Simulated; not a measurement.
# TiB2 (P6/mmm): from the cell to its phonons

Wanted: phonon frequencies of TiB2 (P6/mmm) and what follows from them.

Method: DFT PBEsol, scalar-relativistic, plane waves, PAW; PAW set soft_1.

### Step 1. The structure

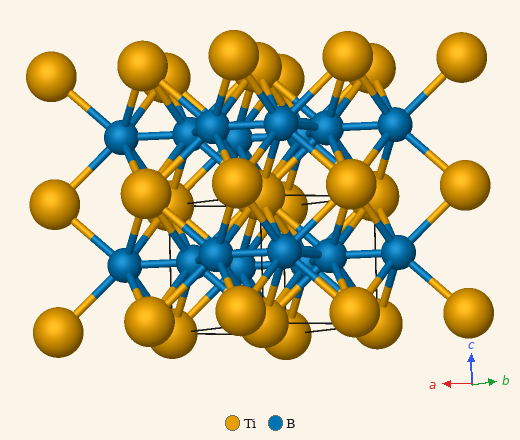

The cell as given, from a free direction (titanium orange, boron blue). 2×2×2 cells are drawn. Some periodic images of atoms are drawn too.

### Step 2. Relaxation

Harmonic phonons are second derivatives at a point where the forces vanish, and they are wanted at zero stress, so atoms and cell are relaxed first.

The input, input.yaml:

```yaml
crystal:
  lattice:
    - [3.0292, 0.0, 0.0]
    - [-1.5146, 2.6233641531, 0.0]
    - [0.0, 0.0, 3.2284]
  atoms:
    - { symbol: Ti, position: [0.0, 0.0, 0.0] }
    - { symbol: B, position: [0.3333333333, 0.6666666667, 0.5] }
    - { symbol: B, position: [0.6666666667, 0.3333333333, 0.5] }
kpoints:
  mp_grid: { grid: [21, 21, 16] }
hamiltonian:
  xc: pbesol
  pseudopotentials: { kind: paw, paw: { folder: soft_1 }, xc_functional: pbe }
scf:
  occupations: { method: gaussian, width: 0.1 }
output:
  forces: true
  stress: true
  eigenvalues: true
  write_density: true
  write_potential: true
  elf: true
  volumetric_format: npy
relax:
  adjacent_minimum: "off"
  f_tol: 0.005
  max_steps: 80
  cell: { stress_tol: 0.05 }
```

The run is started by

```bash
dft run input.yaml --threads 8 --pin off --max-ram 15360MiB --backend cpu --events-out ev --progress --plain --runs-dir out
```

Numbers of over 12 decimals in the logs are rounded to 6 here.

The log of the run:

```text
Engine: dft, x86_64-unknown-linux-gnu
Pseudopotentials: kind: paw
Pseudopotential: Ti, paw, valence charge 12, recommended cutoff 420 eV (normal), soft_1/Ti.paw
Pseudopotential: B, paw, valence charge 3, recommended cutoff 420 eV (normal), soft_1/B.paw
Functional definition: PBEsol
  exchange = pbesol_x
  correlation = pbesol_c
Crystal: 3 atoms, lattice volume = 25.655 Å³
Basis set: ecut = 420 eV, 503 PW (Γ), exchange–correlation on 48×48×48 points (8 copies of the dense FFT grid, shifted against one another)
Bands: 13, of which v1, the nominal top of the filled ones, is band 9 counted from 1 (8 counted from 0)
Symmetry: 24 space group operations
Space group: P6/mmm (ITA 191), of the structure as read, at distance tolerance 2.9e-5 Å
k-points: 432 of 7056
Non-local potential: Ti, projectors of the file, l = 0: 3, l = 1: 2, l = 2: 3, l = 3: 1
Non-local potential: B, projectors of the file, l = 0: 2, l = 1: 2, l = 2: 1
PAW form: soft (Blöchl's): semilocal exchange-correlation on the pseudo side does not see the compensation charge
PAW frozen core: Ti, regenerated for the run's functional, and the local potential with it (the file was generated under x = pbe(κ = 0.804, μ = 0.219515), c = pbe(β = 0.066725))
PAW frozen core: B, regenerated for the run's functional, and the local potential with it (the file was generated under x = pbe(κ = 0.804, μ = 0.219515), c = pbe(β = 0.066725))
PAW one-centre angular grid: Ti, 590 points (default); XC on 64 Gauss nodes
PAW one-centre angular grid: B, 110 points (default); XC on 64 Gauss nodes
Initial density: superposition of atomic densities (chi_scale 0.1, normalization cell, long waves kept (reshape's long-wave potential 0.00 eV rms))
Initial wavefunctions: pseudopotential atomic-orbital guess
Functional: x = pbesol(κ = 0.804, μ = 0.123457), c = pbesol(β = 0.046)
SCF iter   1: F=—  HF=-2783.764844 eV  |F-HF|=—  |Δ(HF+E_count)|=         —  Δρ=1.06e-1  dr2=4.55e0  ethr=3.10e-3  ⟨swp⟩=4.3  Hψ=26831  notcnv=0
preconditioner: auto → none  [metal: Δε(μ)=0.010 eV  Ē_g=9.431 eV  σ=0.100 eV  W_gap=0.06  n_scr=8 (ndim 8)  ℏωp=23.2 eV  f_vac=0.000  D(μ)=0.39/eV (n_scr^D=0)  sad-step TF]
SCF iter   2: F=—  HF=-2783.154781 eV  |F-HF|=—  |Δ(HF+E_count)|=   6.10e-1  Δρ=7.03e-2  dr2=2.17e0  ethr=3.10e-3  ⟨swp⟩=2.0  Hψ=10766  notcnv=0
SCF iter   3: F=—  HF=-2782.622516 eV  |F-HF|=—  |Δ(HF+E_count)|=   5.32e-1  Δρ=8.82e-3  dr2=2.53e-2  ethr=3.10e-3  ⟨swp⟩=3.1  Hψ=11093  notcnv=0
SCF iter   4: F=—  HF=-2782.619767 eV  |F-HF|=—  |Δ(HF+E_count)|=   2.75e-3  Δρ=1.05e-3  dr2=2.28e-4  ethr=1.41e-4  ⟨swp⟩=2.0  Hψ=10720  notcnv=0
SCF iter   5: F=—  HF=-2782.619819 eV  |F-HF|=—  |Δ(HF+E_count)|=   5.25e-5  Δρ=3.10e-4  dr2=3.89e-5  ethr=1.27e-6  ⟨swp⟩=2.0  Hψ=7817  notcnv=0
SCF iter   6: F=—  HF=-2782.619809 eV  |F-HF|=—  |Δ(HF+E_count)|=   1.02e-5  Δρ=8.47e-5  dr2=2.34e-6  ethr=2.16e-7  ⟨swp⟩=2.3  Hψ=7962  notcnv=0
SCF iter   7: F=-2782.619808 eV  HF=-2782.619808 eV  |F-HF|=6.13e-9  |Δ(HF+E_count)|=   5.16e-7  Δρ=5.69e-6  dr2=7.05e-9  ethr=5.56e-10  ⟨swp⟩=5.5  Hψ=30362  notcnv=0
the search or the solves at the SCF's close seem to have found levels that the self-consistency loop had missed (the run counts 1). By its estimate they hold under 1e-12 electrons; where the run keeps them, the occupations were computed again with them
SCF 1 converged in 7 iterations: F = -2782.619808 eV  dr2 = 7.05e-9
  greatest PAW one-centre occupation: 0.998 electrons in one spin orbital (limit 2), on the Ti atom at site 0 (counted from 0), in its partial waves of l = 0
relax step   1: F+E_penalty+E_count = -2782.61980840 eV  Δ(F+E_penalty+E_count) = +0.000e0 eV  max|allowed force component| = 4.441e-16 eV/Å  Δτ_max = 0.0000 Å  P = -5.188 GPa  Ω = 25.655 Å³  (7 SCF iters, dr2 threshold 1.00e-7 eV, accepted)
Crystal: 3 atoms, lattice volume = 25.201 Å³
Initial density: handed on by an earlier stage of this run
Initial wavefunctions: those handed on with the density
iter 1 solved again at ethr=2.00e-5 eV; its pass at ethr=3.10e-3 eV (dr2=3.60e-3 eV) is discarded
SCF iter   1: F=—  HF=-2782.630914 eV  |F-HF|=—  |Δ(HF+E_count)|=         —  Δρ=2.69e-3  dr2=3.34e-3  ethr=2.00e-5  ⟨swp⟩=1.3  Hψ=35450  notcnv=0
preconditioner: auto → none  [metal: Δε(μ)=0.028 eV  Ē_g=8.260 eV  σ=0.100 eV  W_gap=0.16  n_scr=8 (ndim 8)  ℏωp=23.4 eV  f_vac=0.000  D(μ)=0.33/eV (n_scr^D=0)]
SCF iter   2: F=—  HF=-2782.630233 eV  |F-HF|=—  |Δ(HF+E_count)|=   6.81e-4  Δρ=9.75e-4  dr2=4.19e-4  ethr=1.86e-5  ⟨swp⟩=1.9  Hψ=6119  notcnv=0
SCF iter   3: F=—  HF=-2782.630146 eV  |F-HF|=—  |Δ(HF+E_count)|=   8.71e-5  Δρ=1.11e-4  dr2=1.30e-6  ethr=2.33e-6  ⟨swp⟩=2.1  Hψ=6659  notcnv=0
SCF iter   4: F=—  HF=-2782.630147 eV  |F-HF|=—  |Δ(HF+E_count)|=   1.37e-6  Δρ=1.91e-5  dr2=3.87e-8  ethr=7.21e-9  ⟨swp⟩=2.2  Hψ=8070  notcnv=0
iter 5 did not close the SCF: its close was put off for the readings that it lacked (scf_convergence_deferred on its scf_iter line)
SCF iter   5: F=-2782.630147 eV  HF=-2782.630147 eV  |F-HF|=1.43e-9  |Δ(HF+E_count)|=   2.10e-8  Δρ=3.38e-6  dr2=2.70e-9  ethr=2.15e-10  ⟨swp⟩=2.1  Hψ=9016  notcnv=0
SCF iter   6: F=-2782.630147 eV  HF=-2782.630147 eV  |F-HF|=9.09e-12  |Δ(HF+E_count)|=  1.54e-10  Δρ=2.93e-7  dr2=1.07e-11  ethr=1.50e-11  ⟨swp⟩=4.3  Hψ=25399  notcnv=0
SCF 2 converged in 6 iterations: F = -2782.630147 eV  dr2 = 1.07e-11
relax step   2: F+E_penalty+E_count = -2782.63014708 eV  Δ(F+E_penalty+E_count) = -1.034e-2 eV  max|allowed force component| = 3.022e-16 eV/Å  Δτ_max = 0.0000 Å  P = -1.056 GPa  Ω = 25.201 Å³  energy of the carried Pulay correction = +3.886e-4 eV  (6 SCF iters, dr2 threshold 3.00e-7 eV, accepted)
Crystal: 3 atoms, lattice volume = 25.099 Å³
iter 1 solved again at ethr=3.55e-6 eV; its pass at ethr=3.10e-3 eV (dr2=6.39e-4 eV) is discarded
SCF iter   1: F=—  HF=-2782.630861 eV  |F-HF|=—  |Δ(HF+E_count)|=         —  Δρ=1.27e-3  dr2=6.48e-4  ethr=3.55e-6  ⟨swp⟩=1.4  Hψ=32947  notcnv=0
preconditioner: auto → none  [metal: Δε(μ)=0.029 eV  Ē_g=8.264 eV  σ=0.100 eV  W_gap=0.16  n_scr=8 (ndim 8)  ℏωp=23.4 eV  f_vac=0.000  D(μ)=0.32/eV (n_scr^D=0)]
SCF iter   2: F=—  HF=-2782.630727 eV  |F-HF|=—  |Δ(HF+E_count)|=   1.34e-4  Δρ=4.62e-4  dr2=9.01e-5  ethr=3.55e-6  ⟨swp⟩=1.8  Hψ=6026  notcnv=0
SCF iter   3: F=—  HF=-2782.630703 eV  |F-HF|=—  |Δ(HF+E_count)|=   2.35e-5  Δρ=2.95e-5  dr2=9.47e-8  ethr=5.01e-7  ⟨swp⟩=2.3  Hψ=7120  notcnv=0
iter 4 did not close the SCF: its close was put off for the readings that it lacked (scf_convergence_deferred on its scf_iter line)
SCF iter   4: F=-2782.630703 eV  HF=-2782.630703 eV  |F-HF|=3.87e-11  |Δ(HF+E_count)|=   3.80e-8  Δρ=6.32e-6  dr2=4.02e-9  ethr=5.26e-10  ⟨swp⟩=2.3  Hψ=8013  notcnv=0
iter 5 did not close the SCF: its close was put off for the readings that it lacked (scf_convergence_deferred on its scf_iter line)
SCF iter   5: F=-2782.630703 eV  HF=-2782.630703 eV  |F-HF|=2.27e-12  |Δ(HF+E_count)|=  8.04e-10  Δρ=5.92e-7  dr2=2.21e-11  ethr=2.23e-11  ⟨swp⟩=2.5  Hψ=9088  notcnv=0
SCF iter   6: F=-2782.630703 eV  HF=-2782.630703 eV  |F-HF|=4.55e-13  |Δ(HF+E_count)|=  7.73e-12  Δρ=9.06e-8  dr2=1.48e-12  ethr=1.00e-12  ⟨swp⟩=3.7  Hψ=21295  notcnv=0
SCF 3 converged in 6 iterations: F = -2782.630703 eV  dr2 = 1.48e-12
relax step   3: F+E_penalty+E_count = -2782.63070302 eV  Δ(F+E_penalty+E_count) = -5.559e-4 eV  max|allowed force component| = 2.837e-16 eV/Å  Δτ_max = 0.0000 Å  P = +0.141 GPa  Ω = 25.099 Å³  energy of the carried Pulay correction = +4.856e-4 eV  (6 SCF iters, dr2 threshold 3.00e-7 eV, accepted)
[...]
relax step   4: F+E_penalty+E_count = -2782.63070522 eV  Δ(F+E_penalty+E_count) = -2.193e-6 eV  max|allowed force component| = 2.405e-16 eV/Å  Δτ_max = 0.0000 Å  P = +0.000 GPa  Ω = 25.110 Å³  energy of the carried Pulay correction = +4.746e-4 eV  (6 SCF iters, dr2 threshold 1.33e-7 eV, accepted)
Initial wavefunctions: pseudopotential atomic-orbital guess (no wavefunctions were taken with the density)
iter 1 solved again at ethr=1.73e-9 eV; its pass at ethr=3.10e-3 eV (dr2=3.11e-7 eV) is discarded
SCF iter   1: F=—  HF=-2782.630252 eV  |F-HF|=—  |Δ(HF+E_count)|=         —  Δρ=4.21e-5  dr2=4.83e-8  ethr=1.73e-9  ⟨swp⟩=3.1  Hψ=44128  notcnv=0
preconditioner: auto → none  [metal: Δε(μ)=0.030 eV  Ē_g=8.249 eV  σ=0.100 eV  W_gap=0.17  n_scr=8 (ndim 8)  ℏωp=23.4 eV  f_vac=0.000  D(μ)=0.32/eV (n_scr^D=0)]
SCF iter   2: F=—  HF=-2782.630252 eV  |F-HF|=—  |Δ(HF+E_count)|=   9.10e-7  Δρ=2.11e-5  dr2=1.19e-8  ethr=2.68e-10  ⟨swp⟩=2.0  Hψ=8472  notcnv=0
SCF iter   3: F=—  HF=-2782.630252 eV  |F-HF|=—  |Δ(HF+E_count)|=   2.74e-8  Δρ=1.18e-6  dr2=1.00e-10  ethr=6.64e-11  ⟨swp⟩=2.1  Hψ=7965  notcnv=0
iter 4 did not close the SCF: its close was put off for the readings that it lacked (scf_convergence_deferred on its scf_iter line)
SCF iter   4: F=-2782.630252 eV  HF=-2782.630252 eV  |F-HF|=4.55e-13  |Δ(HF+E_count)|=  4.14e-11  Δρ=1.35e-7  dr2=1.31e-12  ethr=1.00e-12  ⟨swp⟩=2.3  Hψ=8874  notcnv=0
iter 5 did not close the SCF: its close was put off for the readings that it lacked (scf_convergence_deferred on its scf_iter line)
SCF iter   5: F=-2782.630252 eV  HF=-2782.630252 eV  |F-HF|=9.09e-13  |Δ(HF+E_count)|=  9.09e-13  Δρ=2.77e-8  dr2=8.39e-14  ethr=1.00e-12  ⟨swp⟩=1.0  Hψ=5616  notcnv=0
iter 6 did not close the SCF: its close was put off for the readings that it lacked (scf_convergence_deferred on its scf_iter line)
SCF iter   6: F=-2782.630252 eV  HF=-2782.630252 eV  |F-HF|=1.36e-12  |Δ(HF+E_count)|=    0.00e0  Δρ=3.58e-9  dr2=1.57e-15  ethr=1.00e-12  ⟨swp⟩=1.0  Hψ=5616  notcnv=0
iter 7 did not close the SCF: its close was put off for the readings that it lacked (scf_convergence_deferred on its scf_iter line)
SCF iter   7: F=-2782.630252 eV  HF=-2782.630252 eV  |F-HF|=9.09e-13  |Δ(HF+E_count)|=    0.00e0  Δρ=4.12e-10  dr2=2.33e-17  ethr=1.00e-12  ⟨swp⟩=1.0  Hψ=5616  notcnv=0
SCF iter   8: F=-2782.630252 eV  HF=-2782.630252 eV  |F-HF|=0.00e0  |Δ(HF+E_count)|=    0.00e0  Δρ=6.65e-11  dr2=6.99e-19  ethr=1.00e-12  ⟨swp⟩=1.1  Hψ=12998  notcnv=0
SCF 5 converged in 8 iterations: F = -2782.630252 eV  dr2 = 6.99e-19
relax step   5: F+E_penalty+E_count = -2782.63025153 eV  Δ(F+E_penalty+E_count) = +4.537e-4 eV  max|allowed force component| = 2.405e-16 eV/Å  Δτ_max = 0.0000 Å  P = -0.013 GPa  Ω = 25.110 Å³  stress off target by 1.38e-2 GPa  SCF on the basis re-selected at this cell (its energy is not comparable with the rows above)  (8 SCF iters)
basis re-selected at this cell: Δ(F+E_penalty+E_count) = +4.537e-4 eV, ΔP = -0.013 GPa vs the last step (what re-selecting the basis moved, of the pressure what is left beyond the Pulay correction that the steps carried, after the strain that the cell walked since its last selection, with what the two solves' SCF thresholds leave and, on support functions, any second-order correction that the steps lacked; it is no m [...]
SCF converged after 8 iterations
Free energy (F): -2782.630252 eV
Harris-Foulkes:  -2782.630252 eV  (|F-HF|=0.00e0)
Internal energy: -2782.628640 eV  (E = F + TS)
E sigma→0 (E₀):  -2782.629446 eV
Entropy (-TS):   -0.001612 eV (-0.537 meV/atom)
Fermi energy:    15.395358 eV
--- Per-component energies (eV) ---
  E_band       = -88.867315
  E_kinetic    = 384.683858
  E_local      = -828.845994  (includes V_loc(G=0)·N_el)
  E_nonlocal   = 77.205182
  E_hartree    = 341.447559
  E_xc         = -183.851938
  E_vxc        = -226.495102  (∫ρ·V_xc dr)
  E_paw        = -1167.225003  (= ΣΔE_a)
  E_vpaw       = -178.310298  (= ΣTr[D̂ρ^β])
  E_aug_tail   = -0.000080  (compensation charges beyond the density's cutoff)
  E_ewald      = -1406.211031
  E_core_change = 0.168806  (= ΣΔE_core)
  E_smearing   = -0.001612  (= −TS)
  E_closure    = 0.000000  (closes the sum)
  Σ components = -2782.630252   (vs F -2782.630252, Δ=0.00e0)
--- Forces (eV/Å), atoms counted from 1 ---
  atom   1  Ti    -0.00000000     0.00000000     0.00000000
  atom   2  B     -0.00000000    -0.00000000    -0.00000000
  atom   3  B      0.00000000     0.00000000     0.00000000
  max |Σ_I F_I| component: 5.55e-17 eV/Å
--- Stress (GPa, compression-positive) ---
       -0.012595      -0.000000       0.000000
        0.000000      -0.012595      -0.000000
        0.000000      -0.000000      -0.013828
  P = ⅓ Tr σ = -0.0130 GPa (-0.130 kbar)
--- Band table (eV; the first three rows and the last of 432) ---
  k-point 0: bands = [... 5 lower, 12.6456, 12.6456, 13.1539, 13.1788, 17.3310, 17.3310, 19.2038, 19.2038]
  k-point 1: bands = [... 5 lower, 12.3645, 12.6886, 12.6886, 13.9134, 17.1778, 17.1778, 19.1069, 19.1069]
  k-point 2: bands = [... 5 lower, 11.5219, 12.8169, 12.8169, 14.6029, 16.8087, 16.8087, 18.8283, 18.8283]
  k-point 431: bands = [... 5 lower, 6.7275, 9.6192, 12.1369, 12.1369, 18.0080, 19.8278, 19.8278, 20.0205]
--- Relaxed structure (4 steps of the walk, 4 accepted, 1 SCFs on fresh bases) ---
  F+E_penalty+E_count = -2782.63025153 eV   max|allowed force component| = 2.405e-16 eV/Å   (the final SCF, on the basis selected at the relaxed cell)
  cell:  # Å, volume = 25.1103 Å³
    - [3.017304, 0.0, 0]
    - [-1.508652, 2.613062, 0]
    - [0, 0, 3.184812]
  atoms:
    - { symbol: Ti, position: [0, 0, 0] }
    - { symbol: B, position: [0.333333, 0.666667, 0.5] }
    - { symbol: B, position: [0.666667, 0.333333, 0.5] }
```

The job ended after 10 s (8 threads of Intel Xeon at 2.70GHz, shared host; peak memory 0.54 GiB).

The steps of the relaxation:

| step | energy less that of the first step (eV) | largest force component (eV/Å) | pressure (GPa) | volume (Å³) |
| --- | --- | --- | --- | --- |
| 1 | 0.0000 | 0.0000 | -5.19 | 25.66 |
| 2 | -0.0103 | 0.0000 | -1.06 | 25.20 |
| 3 | -0.0109 | 0.0000 | 0.14 | 25.10 |
| 4 | -0.0109 | 0.0000 | 0.00 | 25.11 |
| 5* | -0.0104 | 0.0000 | -0.01 | 25.11 |

Relaxation steps marked * repeat the geometry before them on a plane-wave basis chosen anew for their cell, so energy and pressure can jump there.

Forces are held to the 24 operations that the run works with; a distortion that breaks them can't arise in this run.

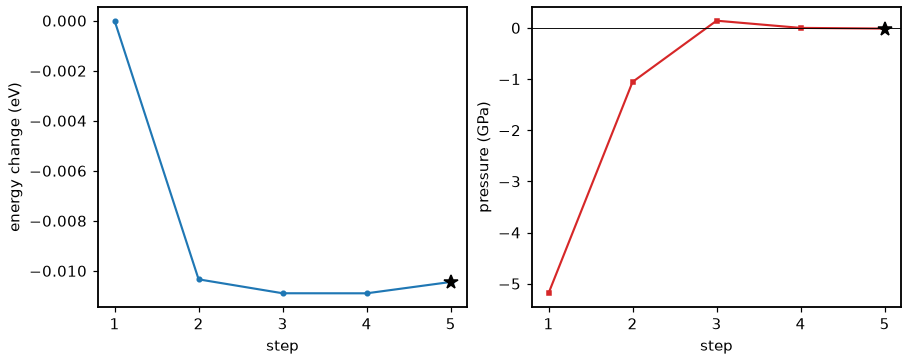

Energy and pressure along the relaxation. Stars mark steps on a basis chosen anew.

| conventional cell, symmetrised | before | after | change |
| --- | --- | --- | --- |
| a (Å) | 3.029 | 3.017 | -0.4 % |
| b (Å) | 3.029 | 3.017 | -0.4 % |
| c (Å) | 3.228 | 3.185 | -1.4 % |
| volume (Å³/atom) | 8.55 | 8.37 | -2.1 % |

Final coordinates:

```
Ti B
1.0
     3.01730    0.00000    0.00000
    -1.50865    2.61306    0.00000
     0.00000    0.00000    3.18481
Ti B
1 2
Direct
  0.00000 0.00000 0.00000
  0.33333 0.66667 0.50000
  0.66667 0.33333 0.50000
```

Numbers from this step:

```
pressure          : -0.01301 GPa
volume per atom   : 8.370 Å³
gap on the k-mesh : 0 eV
```

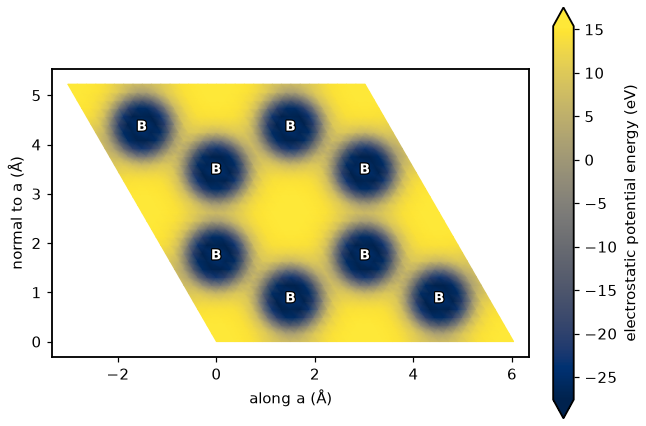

Electrostatic potential energy in the ab plane at fractional z = 0.500, with atoms of B within 0.2 Å of it. With pseudopotentials it is smooth inside the atoms' cores, unlike the true potential.

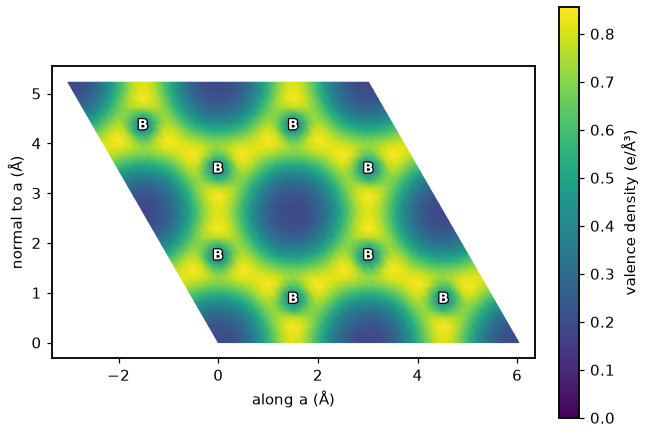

Valence density in the ab plane at fractional z = 0.500, with atoms of B within 0.2 Å of it. It is the smooth field of the valence electrons, not physical close to the nuclei.

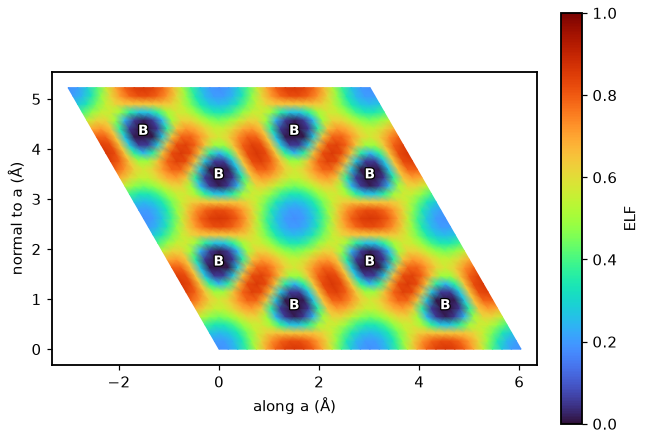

ELF in the ab plane at fractional z = 0.500, with atoms of B within 0.2 Å of it. It is the smooth field of the valence electrons, not physical close to the nuclei.

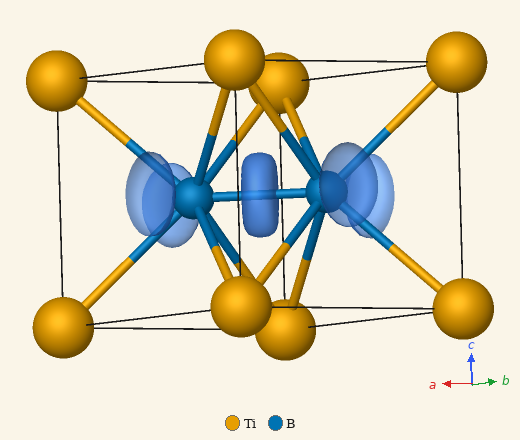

Surface of ELF = 0.78.

In this step the volume went from 8.55 to 8.37 Å³/atom.

### Step 3. Tight relaxation

Phonons need a cell at rest on their own settings, so the relaxation is repeated with tight tolerances on forces and stress, using the mesh and the filling of the phonon run that follows.

input.yaml, the sections that differ from step 2:

```yaml
crystal:
  lattice:
    - [3.017303773, 0.0, 0.0]
    - [-1.5086518865, 2.6130617184, 0.0]
    - [0.0, 0.0, 3.1848120722]
  atoms:
    - { symbol: Ti, position: [0.0, 0.0, 0.0] }
    - { symbol: B, position: [0.3333333333, 0.6666666667, 0.5] }
    - { symbol: B, position: [0.6666666667, 0.3333333333, 0.5] }
scf:
  occupations: { method: methfessel_paxton, width: 0.2 }
output:
  forces: true
  stress: true
  eigenvalues: true
relax:
  adjacent_minimum: "off"
  f_tol: 0.001
  max_steps: 60
  cell: { stress_tol: 0.01 }
# kpoints, hamiltonian: as in step 2
```

The log of the run:

```text
[...]
Crystal: 3 atoms, lattice volume = 25.110 Å³
Basis set: ecut = 420 eV, 503 PW (Γ), exchange–correlation on 48×48×48 points (8 copies of the dense FFT grid, shifted against one another)
Bands: 13, of which v1, the nominal top of the filled ones, is band 9 counted from 1 (8 counted from 0)
Symmetry: 24 space group operations
[...]
k-points: 432 of 7056
[...]
k-point 431: bands = [... 5 lower, 6.7282, 9.6200, 12.1379, 12.1379, 18.0091, 19.8292, 19.8292, 20.0218]
--- Relaxed structure (2 steps of the walk, 2 accepted, 1 SCFs on fresh bases) ---
[...]
cell:  # Å, volume = 25.1087 Å³
    - [3.017255, 0.0, 0.0]
    - [-1.508628, 2.613020, 0.0]
    - [0.0, 0.0, 3.184710]
  atoms:
    - { symbol: Ti, position: [0, 0, 0.0] }
    - { symbol: B, position: [0.333333, 0.666667, 0.5] }
    - { symbol: B, position: [0.666667, 0.333333, 0.5] }
[key lines of the parts left out:]
SCF converged after 3 iterations
Free energy (F): -2782.629281 eV
Fermi energy:    15.393668 eV
P = ⅓ Tr σ = -0.0062 GPa (-0.062 kbar)
```

Wall time 5.5 s (8 threads); peak memory 0.53 GiB; 33 s of CPU time.

Little changed from the start: no atom moved by 0.005 Å and no cell edge by 0.1 %.

Numbers from this step:

- pressure: -0.006222 GPa

The forces vanish by symmetry and the pressure is -0.006 GPa, within the tolerances set. The cell now holds 8.37 Å³/atom.

(Part 1 of 2 ends here.)

[Logs are printed without paths, hosts, clocks, repeated set-up lines and the standing remarks that a program may print on its own settings, such as how far it seeks lower states.]

[Hosts, paths, dates, database ids (printed as entryN), source tags and the programs' standing remarks are cut or masked in the printed files.]
